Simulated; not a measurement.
**The self-interstitial O_i (4-fold void) in SnO2 (P4_2/mnm) at charge −2**

Wanted: the geometry of O_i (4-fold void) at charge −2 in SnO2 (P4_2/mnm), and the states that it brings. We take a cell of 72 host atoms with 1 O put in.

Main program and level: unnamed code; plane-wave PAW DFT, r2SCAN; relaxation and single points of a defect supercell at fixed charge in a uniform background.

## (1) The structure

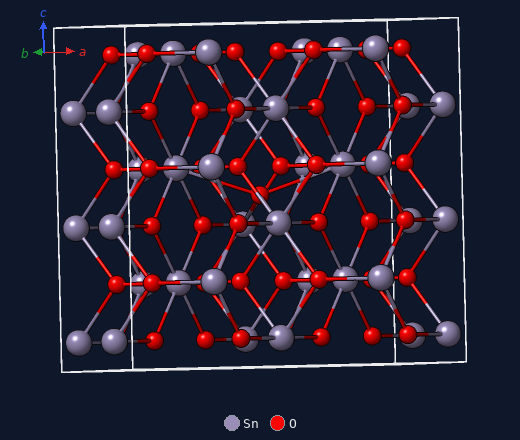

Start, viewed slightly off an axis; tin purple, oxygen red. Some periodic images of atoms are drawn too.

The cell holds 73 atoms: 24 Sn and 49 O. Its edges and angles: a = 9.516 Å, b = 9.516 Å, c = 9.602 Å, α = 90.0°, β = 90.0°, γ = 90.0°. It derives from SnO2 (space group P4_2/mnm). Nearest the centre at fractional (0.000, 0.250, 0.750): O73 at 0.00 Å, O17 at 1.90 Å, O15 at 1.90 Å, O54 at 1.90 Å, O52 at 1.90 Å, Sn32 at 2.51 Å, Sn14 at 2.51 Å, Sn49 at 2.51 Å. The cell carries charge −2.

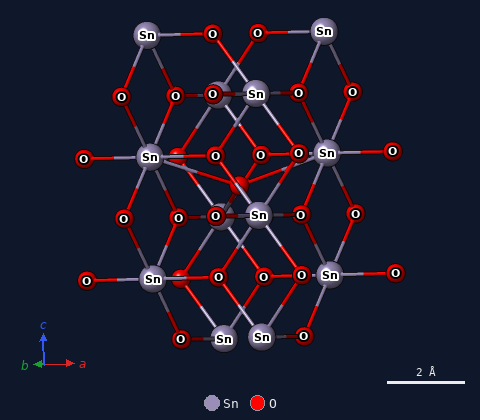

The atoms within 5 Å of the centre.

Known beforehand: the electronic dielectric constant, (4.60, 4.60, 4.91), and the static one, (13.48, 13.48, 10.42), from a response run on this crystal (DFPT, PBEsol) at that run's own cell.

The cell's shortest repeat is 9.5 Å.

Spin is on, and the cell's moment is fixed at 2 μB.

## (2) Geometry, r2SCAN

Random displacements of about 0.05 Å break the site symmetry at the start, so that the relaxation can reach a distorted minimum if there is one. Forces are taken at one point at (¼, ¼, ¼). The cell holds 2 electrons more than the neutral one, with a uniform background that keeps it neutral on the whole. The moment is locked at 2 μB to get this spin state; other moments, where tried, are runs of their own.

qm2_M2.relax/input.yaml

```yaml
crystal:
  lattice:
    - [9.51550307, 0.0, 0.0]
    - [0.0, 9.51550307, 0.0]
    - [0.0, 0.0, 9.60204439]
  atoms:
    - { symbol: Sn, position: [0.25, 0.25, 0.16666667] }
    - { symbol: Sn, position: [0.0, 0.0, 0.0] }
    - { symbol: O, position: [0.09702862, 0.40297138, 0.16666667] }
    - { symbol: O, position: [0.40297138, 0.09702862, 0.16666667] }
    - { symbol: O, position: [0.15297138, 0.15297138, 0.0] }
    - { symbol: O, position: [0.34702862, 0.34702862, 0.0] }
    - { symbol: Sn, position: [0.25, 0.25, 0.5] }
    - { symbol: Sn, position: [0.0, 0.0, 0.33333333] }
    - { symbol: O, position: [0.09702862, 0.40297138, 0.5] }
    - { symbol: O, position: [0.40297138, 0.09702862, 0.5] }
    - { symbol: O, position: [0.15297138, 0.15297138, 0.33333333] }
    - { symbol: O, position: [0.34702862, 0.34702862, 0.33333333] }
    - { symbol: Sn, position: [0.25, 0.25, 0.83333333] }
    - { symbol: Sn, position: [0.0, 0.0, 0.66666667] }
    - { symbol: O, position: [0.09702862, 0.40297138, 0.83333333] }
    - { symbol: O, position: [0.40297138, 0.09702862, 0.83333333] }
    - { symbol: O, position: [0.15297138, 0.15297138, 0.66666667] }
    - { symbol: O, position: [0.34702862, 0.34702862, 0.66666667] }
    - { symbol: Sn, position: [0.25, 0.75, 0.16666667] }
    - { symbol: Sn, position: [0.0, 0.5, 0.0] }
    - { symbol: O, position: [0.09702862, 0.90297138, 0.16666667] }
    - { symbol: O, position: [0.40297138, 0.59702862, 0.16666667] }
    - { symbol: O, position: [0.15297138, 0.65297138, 0.0] }
    - { symbol: O, position: [0.34702862, 0.84702862, 0.0] }
    - { symbol: Sn, position: [0.25, 0.75, 0.5] }
    - { symbol: Sn, position: [0.0, 0.5, 0.33333333] }
    - { symbol: O, position: [0.09702862, 0.90297138, 0.5] }
    - { symbol: O, position: [0.40297138, 0.59702862, 0.5] }
    - { symbol: O, position: [0.15297138, 0.65297138, 0.33333333] }
    - { symbol: O, position: [0.34702862, 0.84702862, 0.33333333] }
    - { symbol: Sn, position: [0.25, 0.75, 0.83333333] }
    - { symbol: Sn, position: [0.0, 0.5, 0.66666667] }
    - { symbol: O, position: [0.09702862, 0.90297138, 0.83333333] }
    - { symbol: O, position: [0.40297138, 0.59702862, 0.83333333] }
    - { symbol: O, position: [0.15297138, 0.65297138, 0.66666667] }
    - { symbol: O, position: [0.34702862, 0.84702862, 0.66666667] }
    - { symbol: Sn, position: [0.75, 0.25, 0.16666667] }
    - { symbol: Sn, position: [0.5, 0.0, 0.0] }
    - { symbol: O, position: [0.59702862, 0.40297138, 0.16666667] }
    - { symbol: O, position: [0.90297138, 0.09702862, 0.16666667] }
    - { symbol: O, position: [0.65297138, 0.15297138, 0.0] }
    - { symbol: O, position: [0.84702862, 0.34702862, 0.0] }
    - { symbol: Sn, position: [0.75, 0.25, 0.5] }
    - { symbol: Sn, position: [0.5, 0.0, 0.33333333] }
    - { symbol: O, position: [0.59702862, 0.40297138, 0.5] }
    - { symbol: O, position: [0.90297138, 0.09702862, 0.5] }
    - { symbol: O, position: [0.65297138, 0.15297138, 0.33333333] }
    - { symbol: O, position: [0.84702862, 0.34702862, 0.33333333] }
    - { symbol: Sn, position: [0.75, 0.25, 0.83333333] }
    - { symbol: Sn, position: [0.5, 0.0, 0.66666667] }
    - { symbol: O, position: [0.59702862, 0.40297138, 0.83333333] }
    - { symbol: O, position: [0.90297138, 0.09702862, 0.83333333] }
    - { symbol: O, position: [0.65297138, 0.15297138, 0.66666667] }
    - { symbol: O, position: [0.84702862, 0.34702862, 0.66666667] }
    - { symbol: Sn, position: [0.75, 0.75, 0.16666667] }
    - { symbol: Sn, position: [0.5, 0.5, 0.0] }
    - { symbol: O, position: [0.59702862, 0.90297138, 0.16666667] }
    - { symbol: O, position: [0.90297138, 0.59702862, 0.16666667] }
    - { symbol: O, position: [0.65297138, 0.65297138, 0.0] }
    - { symbol: O, position: [0.84702862, 0.84702862, 0.0] }
    - { symbol: Sn, position: [0.75, 0.75, 0.5] }
    - { symbol: Sn, position: [0.5, 0.5, 0.33333333] }
    - { symbol: O, position: [0.59702862, 0.90297138, 0.5] }
    - { symbol: O, position: [0.90297138, 0.59702862, 0.5] }
    - { symbol: O, position: [0.65297138, 0.65297138, 0.33333333] }
    - { symbol: O, position: [0.84702862, 0.84702862, 0.33333333] }
    - { symbol: Sn, position: [0.75, 0.75, 0.83333333] }
    - { symbol: Sn, position: [0.5, 0.5, 0.66666667] }
    - { symbol: O, position: [0.59702862, 0.90297138, 0.83333333] }
    - { symbol: O, position: [0.90297138, 0.59702862, 0.83333333] }
    - { symbol: O, position: [0.65297138, 0.65297138, 0.66666667] }
    - { symbol: O, position: [0.84702862, 0.84702862, 0.66666667] }
    - { symbol: O, position: [0.0, 0.25, 0.75] }
  host:
    repeats: [2, 2, 3]
    atoms:
      - { symbol: Sn, position: [0.5, 0.5, 0.5] }
      - { symbol: Sn, position: [0.0, 0.0, 0.0] }
      - { symbol: O, position: [0.19405723, 0.80594277, 0.5] }
      - { symbol: O, position: [0.80594277, 0.19405723, 0.5] }
      - { symbol: O, position: [0.30594277, 0.30594277, 0.0] }
      - { symbol: O, position: [0.69405723, 0.69405723, 0.0] }
total_charge: -2
basis:
  ecutwfc: 500
  xc_grid: 2
hamiltonian:
  xc: r2scan
  pseudopotentials: { kind: paw, paw: { folder: soft_1 } }
kpoints:
  mp_grid: { grid: [1, 1, 1], shift: [0.25, 0.25, 0.25] }
magnetization:
  spin_polarized: true
  initial_magnetization: 2
  spin_locking: { lock_magnetization: hard }
scf:
  occupations: { method: fixed }
  max_iter: 80
output:
  forces: true
  charged_corrections:
    epsilon: [4.6, 4.6, 4.91]
    static_epsilon: [13.48, 13.48, 10.42]
    defect_position: [0.0, 0.25, 0.75]
relax:
  f_tol: 0.02
  max_steps: 80
  random_displacement: { amplitude: 0.05, seed: 4454 }
checkpoint:
  write: "../qm2_M2.relax.run"
  compress: false
  write_wavefunctions: true
  write_every: 100000
```

The run is started by

```sh
$ dft run input.yaml --threads 4 --pin off --max-ram 15073MiB --backend cpu --events-out ev --progress --plain --runs-dir out
```

Numbers of over 12 decimals in the logs are rounded to 6 here.

The program printed:

```text
[... repeated set-up lines and file paths are left out, and long positions are rounded to six places ...]
Warning: This run holds its total moment fixed (magnetization.spin_locking.lock_magnetization: hard) and mixes its density by anderson or broyden (scf.mixing.algorithm, typed or taken by auto). [...]
Engine: dft, aarch64-unknown-linux-gnu
Pseudopotentials: kind: paw
Pseudopotential: Sn, paw, valence charge 14, recommended cutoff 500 eV (meta_gga), soft_1/Sn.paw
Pseudopotential: O, paw, valence charge 6, recommended cutoff 500 eV (meta_gga), soft_1/O.paw
Functional definition: r2SCAN
  parameter k0 = 0.174
  parameter k1 = 0.065
  parameter a1 = 4.9479
  exchange = r2scan_x(k0 = k0, k1 = k1, a1 = a1)
  correlation = r2scan_c
Crystal: 73 atoms, lattice volume = 869.415 Å³
Basis set: ecut = 500 eV, 22119 PW (Γ), exchange–correlation on 144×144×144 points (8 copies of the dense FFT grid, shifted against one another)
Bands: 390, of which v1, the nominal top of the filled ones, is band 316 counted from 1 (315 counted from 0)
Symmetry: 1 space group operations
k-points: 1
Non-local potential: Sn, projectors of the file, l = 0: 2, l = 1: 2, l = 2: 2, l = 3: 1
Non-local potential: O, projectors of the file, l = 0: 2, l = 1: 2, l = 2: 1
PAW form: soft (Blöchl's): semilocal exchange-correlation on the pseudo side does not see the compensation charge
PAW frozen core: Sn, regenerated for the run's functional (the file was generated under x = pbe(κ = 0.804, μ = 0.219515), c = pbe(β = 0.066725))
PAW frozen core: O, regenerated for the run's functional (the file was generated under x = pbe(κ = 0.804, μ = 0.219515), c = pbe(β = 0.066725))
PAW one-centre angular grid: Sn, 590 points (default); XC on 160 Gauss nodes
PAW one-centre angular grid: O, 302 points (default); XC on 160 Gauss nodes
Initial density: superposition of atomic densities (chi_scale 0.1, normalization cell, long waves kept (reshape's long-wave potential 0.27 eV rms))
Starting moments: Σ|m| = 2 μB on 73 of 73 sites
Initial wavefunctions: pseudopotential atomic-orbital guess
Functional: x = r2scan, c = r2scan; τ floored in thin density (d = 2e-4 eV/Å³)
SCF iter   1: F=—  HF=-172765.241015 eV  |F-HF|=—  |Δ(HF+E_count)|=         —  Δρ=4.54e-2 (↑4.26e-2 ↓4.54e-2)  dr2=7.29e1  dr2_τ=1.72e0  dr2_m=4.40e-2  M=2.000 μB ∫|m|=2.019 μB  β_m=1.20  ethr=3.10e-3  ⟨swp⟩=4.0  Hψ=2507  notcnv=0  defer=140
preconditioner: auto → Resta (q_TF=auto, 2.587 Å⁻¹)  ε∞=3.3  [insulator: Δε(μ)=0.190 eV  Ē_g=21.039 eV  n_scr=250 (ndim 8)  ℏωp=31.7 eV  f_vac=0.000  ε∞_Penn≈3.3]
spin=Collinear: Resta preconditioning applied to the charge; magnetization (m = ρ↑ − ρ↓) channel mixes plain (no charge-response kernel on spin).
SCF iter   2: F=—  HF=-172763.419668 eV  |F-HF|=—  |Δ(HF+E_count)|=    1.82e0  Δρ=3.46e-2 (↑3.46e-2 ↓3.00e-2)  dr2=2.92e1  dr2_τ=6.23e-1  dr2_m=4.69e-1  M=2.000 μB ∫|m|=2.096 μB  β_m=1.20  ethr=3.10e-3  ⟨swp⟩=2.5  Hψ=1334  notcnv=0  defer=142  κ⁻¹=1.0e0(r=1)
SCF iter   3: F=—  HF=-172762.282320 eV  |F-HF|=—  |Δ(HF+E_count)|=    1.14e0  Δρ=2.30e-2 (↑2.30e-2 ↓2.16e-2)  dr2=9.77e0  dr2_τ=1.30e-1  dr2_m=5.89e-1  M=2.000 μB ∫|m|=2.146 μB  β_m=1.20  ethr=3.10e-3  ⟨swp⟩=2.5  Hψ=1151  notcnv=0  defer=141  κ⁻¹=4.6e-2(r=2)
SCF iter   4: F=—  HF=-172762.780783 eV  |F-HF|=—  |Δ(HF+E_count)|=   4.98e-1  Δρ=1.40e-2 (↑1.40e-2 ↓1.16e-2)  dr2=2.61e0  dr2_τ=5.37e-2  dr2_m=3.01e-1  M=2.000 μB ∫|m|=2.309 μB  β_m=1.20  ethr=1.55e-3  ⟨swp⟩=2.5  Hψ=1366  notcnv=0  defer=142  κ⁻¹=2.3e-2(r=3)
SCF iter   5: F=—  HF=-172763.733157 eV  |F-HF|=—  |Δ(HF+E_count)|=   9.52e-1  Δρ=7.93e-3 (↑7.93e-3 ↓6.87e-3)  dr2=9.32e-1  dr2_τ=2.31e-2  dr2_m=4.22e-2  M=2.000 μB ∫|m|=2.213 μB  β_m=1.20  ethr=4.13e-4  ⟨swp⟩=2.0  Hψ=1094  notcnv=0  defer=142  κ⁻¹=3.5e-3(r=4)
SCF iter   6: F=—  HF=-172764.100056 eV  |F-HF|=—  |Δ(HF+E_count)|=   3.67e-1  Δρ=2.84e-3 (↑2.77e-3 ↓2.84e-3)  dr2=1.10e-1  dr2_τ=3.78e-3  dr2_m=1.08e-2  M=2.000 μB ∫|m|=2.152 μB  β_m=1.20  ethr=1.47e-4  ⟨swp⟩=3.0  Hψ=1691  notcnv=0  defer=143  κ⁻¹=7.1e-4(r=5)
SCF iter   7: F=—  HF=-172764.137114 eV  |F-HF|=—  |Δ(HF+E_count)|=   3.71e-2  Δρ=1.22e-3 (↑1.22e-3 ↓1.04e-3)  dr2=1.52e-2  dr2_τ=6.63e-4  dr2_m=2.93e-3  M=2.000 μB ∫|m|=2.155 μB  β_m=1.20  ethr=1.74e-5  ⟨swp⟩=2.5  Hψ=943  notcnv=0  defer=144  κ⁻¹=1.6e-4(r=6)
SCF iter   8: F=—  HF=-172764.145247 eV  |F-HF|=—  |Δ(HF+E_count)|=   8.13e-3  Δρ=5.66e-4 (↑5.45e-4 ↓5.66e-4)  dr2=4.72e-3  dr2_τ=1.30e-4  dr2_m=2.13e-5  M=2.000 μB ∫|m|=2.161 μB  β_m=1.20  ethr=2.40e-6  ⟨swp⟩=2.5  Hψ=1261  notcnv=0  defer=144  κ⁻¹=1.6e-5(r=7)
SCF iter   9: F=—  HF=-172764.149202 eV  |F-HF|=—  |Δ(HF+E_count)|=   3.95e-3  Δρ=2.21e-4 (↑2.12e-4 ↓2.21e-4)  dr2=5.73e-4  dr2_τ=2.24e-5  dr2_m=1.02e-4  M=2.000 μB ∫|m|=2.163 μB  β_m=1.20  ethr=7.47e-7  ⟨swp⟩=2.0  Hψ=1135  notcnv=0  defer=144  κ⁻¹=3.7e-6(r=8)
SCF iter  10: F=—  HF=-172764.149560 eV  |F-HF|=—  |Δ(HF+E_count)|=   3.59e-4  Δρ=8.56e-5 (↑8.56e-5 ↓7.89e-5)  dr2=1.26e-4  dr2_τ=2.80e-6  dr2_m=6.65e-6  M=2.000 μB ∫|m|=2.162 μB  β_m=1.20  ethr=9.07e-8  ⟨swp⟩=2.0  Hψ=1155  notcnv=0  defer=144  κ⁻¹=4.5e-6(r=8)
[...]
relax step  11: F+E_penalty+E_count = -172771.02368487 eV  Δ(F+E_penalty+E_count) = -2.102e-4 eV  max|allowed force component| = 1.414e-2 eV/Å  Δτ_max = 0.0109 Å  (8 SCF iters, accepted)
NSCF: frozen V_eff on 1 k-points
the band table was solved once a step of the walk had ended and its energy, with any forces and stress, was formed, with the checks that follow a solve (3341 applications of the Hamiltonian). They found nothing against the state; [...]
iter 1 solved again at ethr=6.78e-12 eV; its pass at ethr=3.10e-3 eV (dr2=4.29e-8 eV) is discarded
SCF iter   1: F=—  HF=-172771.023685 eV  |F-HF|=—  |Δ(HF+E_count)|=         —  Δρ=1.84e-6 (↑1.79e-6 ↓1.84e-6)  dr2=4.26e-8  dr2_τ=1.50e-9  dr2_m=9.57e-10  M=2.000 μB ∫|m|=2.187 μB  β_m=1.20  ethr=6.78e-12  ⟨swp⟩=1.0  Hψ=2168  notcnv=0
SCF iter   2: F=-172771.023685 eV  HF=-172771.023685 eV  |F-HF|=3.47e-8  |Δ(HF+E_count)|=   3.08e-8  Δρ=1.32e-6 (↑1.32e-6 ↓1.32e-6)  dr2=2.44e-8  dr2_τ=7.00e-10  dr2_m=1.34e-11  M=2.000 μB ∫|m|=2.187 μB  ethr=6.74e-12  ⟨swp⟩=3.0  Hψ=1568  notcnv=0
SCF 12 converged in 2 iterations: F = -172771.023685 eV  dr2 = 2.44e-8
NSCF: frozen V_eff on 1 k-points
the band table was solved once a step of the walk had ended and its energy, with any forces and stress, was formed, with the checks that follow a solve (2433 applications of the Hamiltonian). They found nothing against the state; [...]
SCF converged after 2 iterations
Stability not checked: this state was not tested for a lower state beside it, because the mixer in use, unlike msr1, does not test its closes by its own steps (another_mixer; see scf.mixing.algorithm and scf.lower_state_search)
Magnetization: 2.0000 μB (317.0000 up, 315.0000 down)
Absolute magnetization: 2.1726 μB (∫|ρ↑−ρ↓|, with the PAW one-centre terms)
Spin contamination: 0.0103 ħ² per cell (⟨S²⟩ above its minimum at these occupations)
Per-site moments (μB) at R_I (Å): [(0.00727095, 0.845169), (0.00637626, 0.841923), (0.00678073, 0.850577), [... 70 left out ...]
Free energy (F): -172771.023685 eV
Harris-Foulkes:  -172771.023685 eV  (|F-HF|=3.47e-8)
Internal energy: -172771.023685 eV  (E = F + TS)
E sigma→0 (E₀):  -172771.023685 eV
Fermi energy:    11.881118 (↑ 11.881118, ↓ 9.239255) eV
--- Per-component energies (eV) ---
  E_band       = -1827.729371
  E_kinetic    = 12466.595633
  E_local      = -38136.040523  (includes V_loc(G=0)·N_el)
  E_nonlocal   = 6034.760815
  E_hartree    = 17402.203582
  E_xc         = -6251.143556
  E_vxc        = -7048.777987  (∫ρ·V_xc dr)
  E_paw        = -113685.490050  (= ΣΔE_a)
  E_vpaw       = -10390.409971  (= ΣTr[D̂ρ^β])
  E_aug_tail   = 0.015232  (compensation charges beyond the density's cutoff)
  E_vtau       = 441.719215  (kinetic-family band-sum trace: ∫τ·v_τ [+ j·A + Jᵃ·Aᵃ] dr)
  E_ewald      = -50618.007411
  E_core_change = 16.082594  (= ΣΔE_core)
  E_smearing   = -0.000000  (= −TS)
  E_closure    = 0.000000  (closes the sum)
  E_deformation_potential = -35.543703  (in the stress; not in F)
  Σ components = -172771.023685   (vs F -172771.023685, Δ=0.00e0)
--- Forces (eV/Å), atoms counted from 1 ---
  atom   1  Sn    -0.00164982    -0.00066063     0.00070687
  atom   2  Sn     0.00075480    -0.00042825     0.00273427
  [... 10 atoms left out ...]
  atom  13  Sn     0.01409815     0.00096831     0.00385181
  atom  14  Sn    -0.00278443    -0.00960358    -0.00611058
  atom  15  O     -0.00295265    -0.00682195    -0.00032128
  [... 1 atom left out ...]
  atom  17  O      0.00095206     0.00258548     0.00301199
  [... 14 atoms left out ...]
  atom  32  Sn    -0.00501895     0.00494040    -0.01021925
  [... 9 atoms left out ...]
  atom  42  O      0.00177546     0.00188013    -0.00093212
  [... 6 atoms left out ...]
  atom  49  Sn    -0.00455720     0.00125550    -0.00040930
  [... 2 atoms left out ...]
  atom  52  O      0.00400732     0.00343305    -0.00347388
  [... 1 atom left out ...]
  atom  54  O      0.00445567    -0.00221866    -0.00046316
  [... 18 atoms left out ...]
  atom  73  O      0.00092646    -0.00272153    -0.00205920
  max |Σ_I F_I| component: 2.50e-3 eV/Å
--- Charged-cell corrections in eV (Makov–Payne, q = -2.000 e, ε = [13.480, 13.480, 10.420]) ---
  F (periodic)     = -172771.023685  (uncorrected; the corrections below are reported, never added to it)
  E_corr1          = +0.687518  (monopole, q²α_M/2ε̄L, of the cell on which ε is isotropic)
  F Makov-Payne    = -172770.336167  (F + E_corr1; no measured alignment; for a localised charge, not one spread in a band: unchecked)
  no potential alignment in this run, which stands beside a crystal: run the host's input off dft write-host-input, and read the two finished runs by dft place-levels (neither reads a slab, a wire or a sheet, whose cell leaves a vacuum)
--- Band table (eV) ---
  k-point 0 ↑: bands = ["-12.6263", "-12.6036", "-12.5745", "-12.5279", [... 382 left out ...] "21.0130", "21.0712", "21.1356", "21.2132"]
  k-point 0 ↓: bands = ["-12.6144", "-12.5921", "-12.5632", "-12.5143", [... 382 left out ...] "21.0560", "21.1178", "21.1826", "21.2587"]
--- Relaxed structure (11 steps of the walk, 11 accepted, 0 SCFs on fresh bases) ---
  F+E_penalty+E_count = -172771.02368487 eV   max|allowed force component| = 1.414e-2 eV/Å
  atoms:
    - { symbol: Sn, position: [0.247261, 0.250153, 0.167942] }
    - { symbol: Sn, position: [-0.003624, -0.000221, 0.001248] }
    [... 10 atoms left out ...]
    - { symbol: Sn, position: [0.243861, 0.253981, 0.836542] }
    - { symbol: Sn, position: [0.004573, 0.007502, 0.667904] }
    - { symbol: O, position: [0.110251, 0.428819, 0.845221] }
    [... 1 atom left out ...]
    - { symbol: O, position: [0.210870, 0.078097, 0.620351] }
    [... 14 atoms left out ...]
    - { symbol: Sn, position: [0.001461, 0.495903, 0.671369] }
    [... 9 atoms left out ...]
    - { symbol: O, position: [0.848614, 0.348104, -0.000905] }
    [... 6 atoms left out ...]
    - { symbol: Sn, position: [0.747734, 0.248106, 0.834779] }
    [... 2 atoms left out ...]
    - { symbol: O, position: [0.881766, 0.080498, 0.840363] }
    [... 1 atom left out ...]
    - { symbol: O, position: [0.838782, 0.353381, 0.669445] }
    [... 18 atoms left out ...]
    - { symbol: O, position: [0.075571, 0.214004, 0.714909] }
```

Elapsed: 11 min, on 4 threads of Arm Neoverse V2, shared host; peak memory 4.9 GiB; 44 min of CPU time.

[end of part 1 of 2]

[Logs are printed without paths, hosts, clocks, repeated set-up lines and the standing remarks that a program may print on its own settings, such as how far it seeks lower states.]

[Hosts, paths, dates, database ids (printed as entryN), source tags and the programs' standing remarks are cut or masked in the printed files.]

[A defect's name tells the site on which it was built; relaxed atoms can leave that site.]

[For some hosts the program warned that the k-mesh of the response run may be too coarse for force constants and the static dielectric constant; such warnings are not shown here.]
